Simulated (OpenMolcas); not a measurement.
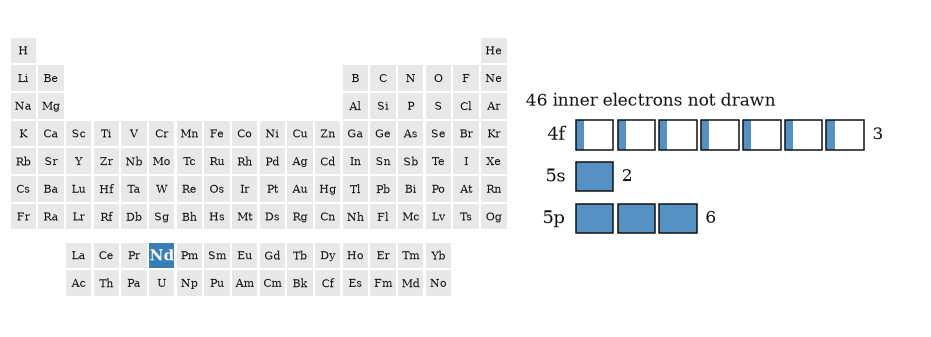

*Left, the place of neodymium in the periodic table; right, the outer shells of the leading configuration of the lowest level: a box for each of the 2l + 1 orbitals, shaded by the share of the shell that is filled, with the electron count at the right.*

## Run report: Nd³⁺, multiconfigurational calculation (part 1 of 2)

Nd³⁺, among 8 point charges of −0.5 e at 2.54 Å, cube (Oh), whose field is part of the energies. Computed at this level: state-averaged CASSCF, active space 3 electrons in the shell 4f, basis ANO-RCC-VTZP, DKH2 scalar Hamiltonian, spin-orbit coupling by RASSI with atomic mean-field integrals (OpenMolcas).

### Input file
```
&GATEWAY
Coord
1

Nd 0.0 0.0 0.0
Basis=ANO-RCC-VTZP
Group=XYZ
NoMove
AngMom=0.0 0.0 0.0
AMFI
XField
4 Angstrom 0
1.466470 1.466470 1.466470 -0.500000
1.466470 1.466470 -1.466470 -0.500000
1.466470 -1.466470 1.466470 -0.500000
1.466470 -1.466470 -1.466470 -0.500000
&SEWARD
&RASSCF
FileOrb=start.orb
Symmetry=2
Spin=4
nActEl=3 0 0
Inactive=15 12
Ras2=0 7
CIRoot=35 35 1
SDav=35
CIMx=300
Iter=120 100
PrWF=0.3
OrbListing=Nothing
MaxOrb=0
>>> COPY $Project.JobIph JOB001
&RASSCF
FileOrb=start.orb
Symmetry=2
Spin=2
nActEl=3 0 0
Inactive=15 12
Ras2=0 7
CIRoot=112 112 1
SDav=112
CIMx=300
Iter=120 100
PrWF=0.3
OrbListing=Nothing
MaxOrb=0
CIOnly
>>> COPY $Project.JobIph JOB002
&RASSI
NrOfJobIphs=2 35 89
1 2 3 4 5 6 7 8 9 10 11 12 13 14 15 16 17 18 19 20 21 22 23 24 25 26 27
28 29 30 31 32 33 34 35
1 2 3 4 5 6 7 8 9 10 11 12 13 14 15 16 17 18 19 20 21 22 23 24 25 26 27
28 29 30 31 32 33 34 35 36 37 38 39 40 41 42 43 44 45 46 47 48 49 50 51
52 53 54 55 56 57 58 59 60 61 62 63 64 65 66 67 68 69 70 71 72 73 74 75
76 77 78 79 80 81 82 83 84 85 86 87 88 89
IphNames
JOB001
JOB002
EJob
SpinOrbit
DIPRint=1.0
SOCoupling=1000.0
Subsets=2
Property=9
'ANGMOM' 1 'ANGMOM' 2 'ANGMOM' 3 'MLTPL  1' 1 'MLTPL  1' 2 'MLTPL  1' 3
'AMFI' 1 'AMFI' 2 'AMFI' 3
SOProperty=3
'ANGMOM' 1 'ANGMOM' 2 'ANGMOM' 3
```

The file start.orb holds starting orbitals from an earlier step. A driver script formed the levels outside the program, from RASSI's spin-orbit matrix and the active-space energies, averaged over the components of each term or state.

### The program's output (extracts)
```
--- SEWARD ---
Basis set label: ND.ANO-RCC...8S7P5D3F2G1H.

      Electronic valence basis set:
      ------------------
      Associated Effective Charge  60.000000 au
      Associated Actual Charge     60.000000 au
      Nuclear Model: Point charge

      Shell  nPrim  nBasis  Cartesian Spherical Contaminant
         s      25       8        X
         p      22       7        X
         d      15       5                 X
         f      11       3                 X
         g       4       2                 X
         h       2       1                 X
                  Relativistic Douglas-Kroll-Hess integrals:
                    - DKH order of Hamiltonian: 2
                    - DKH order of Properties : 0
                  Atomic mean-field integrals
--- RASSCF ---
Wave function specifications:
      -----------------------------

      Number of closed shell electrons          54
      Number of electrons in active shells       3
      Max number of holes in RAS1 space          0
      Max nr of electrons in RAS3 space          0
      Number of inactive orbitals               27
      Number of active orbitals                  7
      Number of secondary orbitals              70
      Spin quantum number                      1.5
      State symmetry                             2
Orbital specifications:
      -----------------------

      Symmetry species                           1   2
                                                ag  au
      Frozen orbitals                            0   0
      Inactive orbitals                         15  12
      Active orbitals                            0   7
      RAS1 orbitals                              0   0
      RAS2 orbitals                              0   7
      RAS3 orbitals                              0   0
      Secondary orbitals                        36  34
      Deleted orbitals                           0   0
      Number of basis functions                 51  53
      Number of CSFs                            35
      Number of root(s) required                35
      Iter CI   SX   CI       RASSCF       Energy    max ROT     max BLB   max BLB  Level Ln srch  Step   QN
          iter iter root      energy       change     param      element    value   shift minimum  type update
 Nr of preliminary CI iterations:   1
      Total energies have been shifted. Add                -9000.00 au
        1   1   11    0  -617.07944354    0.00E+00   8.79E-02   11  24 2 -2.01E-01*  0.13   0.00    SX    NO
        2   1   12    0  -617.15365387   -7.42E-02* -5.53E-02   14  28 1  8.95E-02*  0.45   0.00    SX    NO
        3   1   11    0  -617.16934383   -1.57E-02* -2.26E-02    9  18 1 -3.90E-02*  0.31   0.00    SX    NO
        4   1   10    0  -617.17202667   -2.68E-03* -1.28E-02   15  18 1 -1.95E-02*  0.37   0.00    SX    NO
        5   1   10    0  -617.17273667   -7.10E-04* -3.96E-03   12  26 1 -9.42E-03*  0.34   0.68    QN   YES
        6   1    7    0  -617.17295383   -2.17E-04*  1.15E-04   10  20 2  4.20E-04*  0.35   1.02    QN   YES
        7   1    7    0  -617.17295412   -2.87E-07* -7.68E-05   10  20 2  1.18E-04*  0.35   1.25    QN   YES
        8   1    6    0  -617.17295414   -2.52E-08*  4.83E-05    9  18 1  1.78E-05   0.35   0.81    QN   YES
        9   1    5    0  -617.17295414   -3.71E-09   8.82E-06   12  22 2 -7.20E-06   0.35   0.85    QN   YES
      Convergence after  9 iterations
       10   1    5    0  -617.17295415   -2.78E-10   8.82E-06   12  16 2 -3.17E-06   0.35   0.85    QN   YES
      Natural orbitals and occupation numbers for root  1
      sym 2:   0.497003   0.205030   0.434654   0.497003   0.434654   0.434654   0.497003
      Natural orbitals and occupation numbers for root  2
      sym 2:   0.525684   0.095690   0.447745   0.351471   0.607051   0.777750   0.194609
      Natural orbitals and occupation numbers for root  3
      sym 2:   0.708665   0.214626   0.018199   0.778733   0.284615   0.425251   0.569910
::    RASSCF root number  1 Total energy:  -9617.23947123
::    RASSCF root number  2 Total energy:  -9617.23942513
::    RASSCF root number  3 Total energy:  -9617.23942513
::    RASSCF root number  4 Total energy:  -9617.23942513
::    RASSCF root number  5 Total energy:  -9617.23939406
::    RASSCF root number  6 Total energy:  -9617.23939406
::    RASSCF root number  7 Total energy:  -9617.23939406
::    RASSCF root number  8 Total energy:  -9617.23938687
::    RASSCF root number  9 Total energy:  -9617.23910294
::    RASSCF root number 10 Total energy:  -9617.23910294
::    RASSCF root number 11 Total energy:  -9617.23910294
::    RASSCF root number 12 Total energy:  -9617.23910058
::    RASSCF root number 13 Total energy:  -9617.23910058
::    RASSCF root number 14 Total energy:  -9617.17323052
::    RASSCF root number 15 Total energy:  -9617.17295674
::    RASSCF root number 16 Total energy:  -9617.17295213
::    RASSCF root number 17 Total energy:  -9617.17295213
::    RASSCF root number 18 Total energy:  -9617.17295213
::    RASSCF root number 19 Total energy:  -9617.17286704
::    RASSCF root number 20 Total energy:  -9617.17286704
::    RASSCF root number 21 Total energy:  -9617.17286704
::    RASSCF root number 22 Total energy:  -9617.13532233
::    RASSCF root number 23 Total energy:  -9617.13524611
::    RASSCF root number 24 Total energy:  -9617.13524611
::    RASSCF root number 25 Total energy:  -9617.13524611
::    RASSCF root number 26 Total energy:  -9617.13519273
::    RASSCF root number 27 Total energy:  -9617.13519273
::    RASSCF root number 28 Total energy:  -9617.13464997
::    RASSCF root number 29 Total energy:  -9617.13464997
::    RASSCF root number 30 Total energy:  -9617.13464997
--- RASSCF ---
Wave function specifications:
      -----------------------------

      Number of closed shell electrons          54
      Number of electrons in active shells       3
      Max number of holes in RAS1 space          0
      Max nr of electrons in RAS3 space          0
      Number of inactive orbitals               27
      Number of active orbitals                  7
      Number of secondary orbitals              70
      Spin quantum number                      0.5
      State symmetry                             2
Orbital specifications:
      -----------------------

      Symmetry species                           1   2
                                                ag  au
      Frozen orbitals                            0   0
      Inactive orbitals                         15  12
      Active orbitals                            0   7
      RAS1 orbitals                              0   0
      RAS2 orbitals                              0   7
      RAS3 orbitals                              0   0
      Secondary orbitals                        36  34
      Deleted orbitals                           0   0
      Number of basis functions                 51  53
      Number of CSFs                           112
      Number of root(s) required               112
      Iter CI   SX   CI       RASSCF       Energy    max ROT     max BLB   max BLB  Level Ln srch  Step   QN
          iter iter root      energy       change     param      element    value   shift minimum  type update
 Nr of preliminary CI iterations:   1
        1   1    0    0 -9617.07264608    0.00E+00   0.00E+00   13  29 2 -7.20E-03*  0.00   0.00    SX    NO
      Natural orbitals and occupation numbers for root  1
      sym 2:   0.467232   0.405432   0.430524   0.399123   0.448634   0.445715   0.403341
      Natural orbitals and occupation numbers for root  2
      sym 2:   0.408733   0.398590   0.473627   0.418772   0.428903   0.416562   0.454813
      Natural orbitals and occupation numbers for root  3
      sym 2:   0.398804   0.415374   0.419197   0.473849   0.407797   0.431577   0.453402
::    RASSCF root number  1 Total energy:  -9617.17409278
::    RASSCF root number  2 Total energy:  -9617.17409278
::    RASSCF root number  3 Total energy:  -9617.17409278
::    RASSCF root number  4 Total energy:  -9617.17406577
::    RASSCF root number  5 Total energy:  -9617.17406577
::    RASSCF root number  6 Total energy:  -9617.17395044
::    RASSCF root number  7 Total energy:  -9617.17395044
::    RASSCF root number  8 Total energy:  -9617.17395044
::    RASSCF root number  9 Total energy:  -9617.17389082
::    RASSCF root number 10 Total energy:  -9617.17389082
::    RASSCF root number 11 Total energy:  -9617.17389082
::    RASSCF root number 12 Total energy:  -9617.15239526
::    RASSCF root number 13 Total energy:  -9617.15239526
::    RASSCF root number 14 Total energy:  -9617.15239526
::    RASSCF root number 15 Total energy:  -9617.15236557
::    RASSCF root number 16 Total energy:  -9617.15236557
::    RASSCF root number 17 Total energy:  -9617.15235259
::    RASSCF root number 18 Total energy:  -9617.15235259
::    RASSCF root number 19 Total energy:  -9617.15235259
::    RASSCF root number 20 Total energy:  -9617.15233758
::    RASSCF root number 21 Total energy:  -9617.14097614
::    RASSCF root number 22 Total energy:  -9617.14097614
::    RASSCF root number 23 Total energy:  -9617.14097614
::    RASSCF root number 24 Total energy:  -9617.14090665
::    RASSCF root number 25 Total energy:  -9617.14090665
::    RASSCF root number 26 Total energy:  -9617.14087379
::    RASSCF root number 27 Total energy:  -9617.14087379
::    RASSCF root number 28 Total energy:  -9617.14087379
::    RASSCF root number 29 Total energy:  -9617.14082371
::    RASSCF root number 30 Total energy:  -9617.14058674
```

(Continued in part 2.) Outcome of the run: converged.

Timing: the OpenMolcas run behind this took 37 s of wall time on one thread (processor not recorded).
